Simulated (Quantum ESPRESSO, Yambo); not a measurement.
TiO2 (Rutile), treated twice.

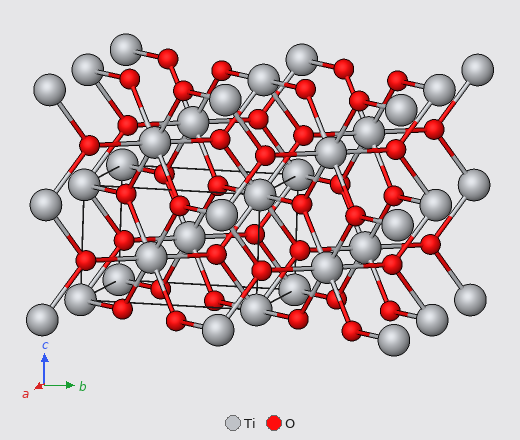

The structure (titanium light grey, oxygen red). 2×2×2 cells are drawn. Some periodic images of atoms are drawn too.

Symmetry: P4_2/mnm, No. 136, tetragonal system. The conventional cell has a = 4.592 Å, b = 4.592 Å, c = 2.957 Å, α = 90.00°, β = 90.00°, γ = 90.00°. Ti has 6 O at 1.95 to 1.98 Å nearest. O has 3 Ti at 1.95 to 1.98 Å nearest. Farther neighbours and most contacts between anions are not listed.

```xyz
6
Lattice="4.5922 0.0000 0.0000 0.0000 4.5922 0.0000 0.0000 0.0000 2.9574" Properties=species:S:1:pos:R:3 pbc="T T T"
Ti    0.0000    0.0000    0.0000
Ti    2.2961    2.2961    1.4787
O     1.4004    1.4004    0.0000
O     0.8957    3.6965    1.4787
O     3.1918    3.1918    0.0000
O     3.6965    0.8957    1.4787
```

The cell and positions come from the Crystallography Open Database and are kept as given unless a step says otherwise.

The first (Yambo, G0W0 on PBE, norm-conserving files, 4×4×6 mesh, 130 bands, screening to 136.1 eV, Godby-Needs plasmon pole) moved the gap on the mesh from 1.92 eV to 3.37 eV.

**Question.** What gap does the second give (Yambo, G0W0 on PBE, norm-conserving files, 4×4×6 mesh, 284 bands, screening to 204.1 eV, Godby-Needs plasmon pole)?

3.32 eV, that is −0.05 eV from the first. More bands and a higher cutoff deepen the correlation part, unequally for the two edges.

In the G0W0 run levels were corrected at 1 k point alone, so a gap called «on the mesh» is the least over those, and an edge elsewhere would be missed.

Wall times in the study that this comes from, which may hold more runs than are used here (PBE, TiO2, 6 atoms, cutoff 76 Ry), all on 4 MPI ranks of Arm Neoverse V2, shared host:

| program | run | k-mesh | bands | wall time |
| --- | --- | --- | --- | --- |
| Quantum ESPRESSO's pw.x | SCF | 4×4×8 | – | 29 s |
| Quantum ESPRESSO's pw.x | states at fixed density | 4×4×6 | 284 | 94 s |

Each time is that of one step. Some steps read the files of earlier runs, which need not all be listed here.

[Paths, hosts, dates, memory and timing lines, banners, echoed tables and standing remarks are left out of the program output.]

[Logs are printed without paths, hosts, clocks, repeated set-up lines and the standing remarks that a program may print on its own settings, such as how far it seeks lower states.]

[Runs of the session that timed out or met a known fault of the program may be left out.]

[Hosts, paths, dates, database ids (printed as entryN), source tags and the programs' standing remarks are cut or masked in the printed files.]

[This study's Quantum ESPRESSO runs used version 7.5.]
